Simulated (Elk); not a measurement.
# NaF: which peaks come from the k-mesh?

Villiaumite (NaF), space group Fm3̄m (No. 225), with a = 4.620 Å. Two runs with PBEsol in Elk differ in the mesh of k-points alone. The plot shows ε₂, with Lorentzian lines of 0.20 eV full width.

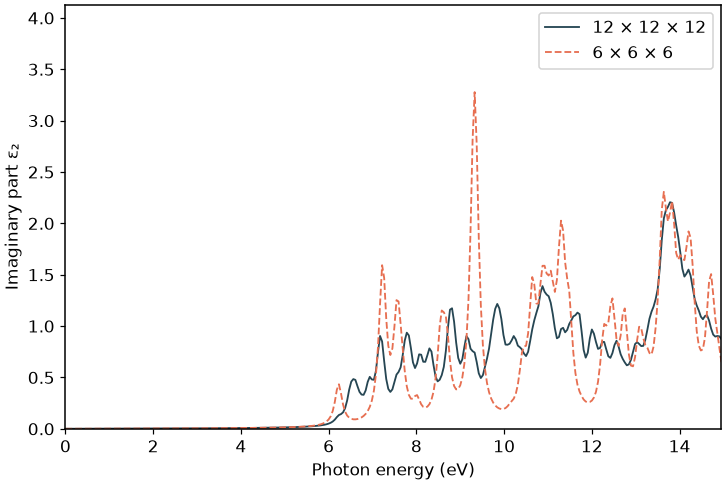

The two curves differ by up to 77 % of the tallest peak. The coarse mesh has peaks at 6.2, 7.2, 7.6 and 8.6 eV where the fine one gives less than two thirds of the height. With few points each transition shows as a line of its own, so such peaks belong largely to the sampling, not to the crystal. The finer curve still shows ripples too, so it isn't settled either. The dielectric constant ε∞ is less sensitive: 1.87 on both meshes.

Values given without a source come from calculations.

Wall times in the study that this comes from, which may hold more runs than are used here (Elk, PBEsol, LAPW, NaF, 2 atoms), all on 4 threads of Arm Neoverse V1, shared host:

| run | k-mesh | wall time |
| --- | --- | --- |
| SCF | 12×12×12 | 7.3 s |
| independent-particle spectrum | 12×12×12 | 1.3 s |
| SCF | 6×6×6 | 2.1 s |
| independent-particle spectrum | 6×6×6 | 0.26 s |

Each time is that of one step. Some steps read the files of earlier runs, which need not all be listed here.
